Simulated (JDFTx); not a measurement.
C

Input

```
include C.lattice
coords-type Lattice
include C.ionpos

ion-species pseudo/C.upf
elec-cutoff 40 320
elec-ex-corr mgga-x-scan mgga-c-scan
kpoint-folding 12 12 7
elec-smearing Fermi 0.0018374661
elec-n-bands 14
electronic-SCF nIterations 100 energyDiffThreshold 1e-09
electronic-minimize nIterations 30 energyDiffThreshold 1e-7
converge-empty-states yes
forces-output-coords Cartesian

dump-name run.$VAR
dump End Ecomponents EigStats BandEigs Kpoints Forces Stress ElecDensity KEdensity
```

Launched as:

```sh
jdftx -c 1 -i C.in -o C.out
```

Below, planes, directions and counts refer to the conventional cell (a = 2.52 Å, b = 2.52 Å, c = 4.12 Å, α = 90.00°, β = 90.00°, γ = 120.00°).

Space group P6₃/mmc; computed pressure about −3 GPa in this cell.

Level of theory: JDFTx, Kohn-Sham DFT of a periodic cell, SCAN, SG15-PBE-1.2.

In a pseudopotential calculation such maps are meaningful between the atoms, not at the nuclei.

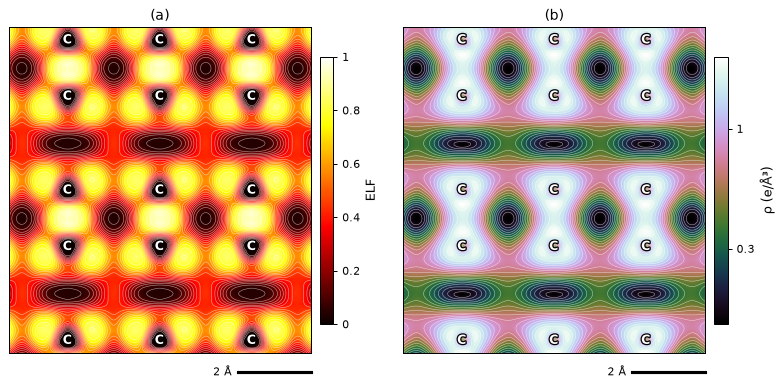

Figure 1. (a) electron localisation function; (b) valence charge density (pseudo) on the (100) plane of the conventional cell.

> Read the bonding off the picture.

- The section cuts through C sites.
- Atoms just off the plane (C, 0.7 Å away) can leave unmarked features too.
- C–C (1.54 Å): ρ at the midpoint is about 1.7 e/Å³; the ELF peaks at about 0.95 between the atoms (a covalent bond).
- Between the atoms the lowest density in this plane is 0.14 e/Å³.

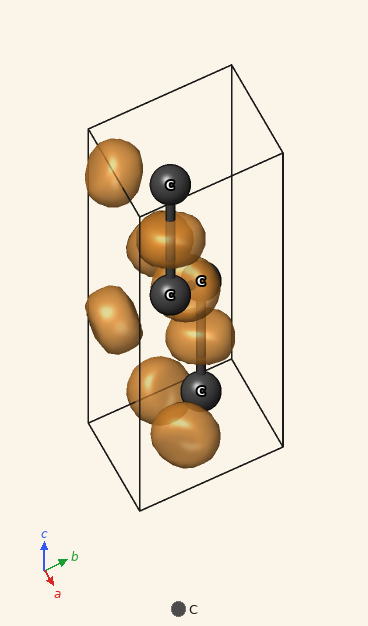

Figure 2. Isosurface of the ELF at 0.8 (orange), seen at an oblique angle. Only the valence region is drawn (cores and ρ < 0.01 e/Å³ removed). Sticks mark near contacts.

> Identify the bonds, lone pairs and shells in this picture.

At this value the surface marks out eight regions between bonded C–C atoms (shared pairs), counted in one cell of 4 atoms. Any copies at cell faces, edges or corners count once.

> Does the calculation give a band gap?

It is gapped, with a Kohn–Sham gap of 3.8 eV on the k-point mesh (the band edges may lie off the mesh, which would make the gap smaller).

Cost: the SCAN single point behind this (4 atoms in its input) took 4.3 min of wall time on one thread of Arm Neoverse V1. The host was shared with other jobs, which can slow a run.
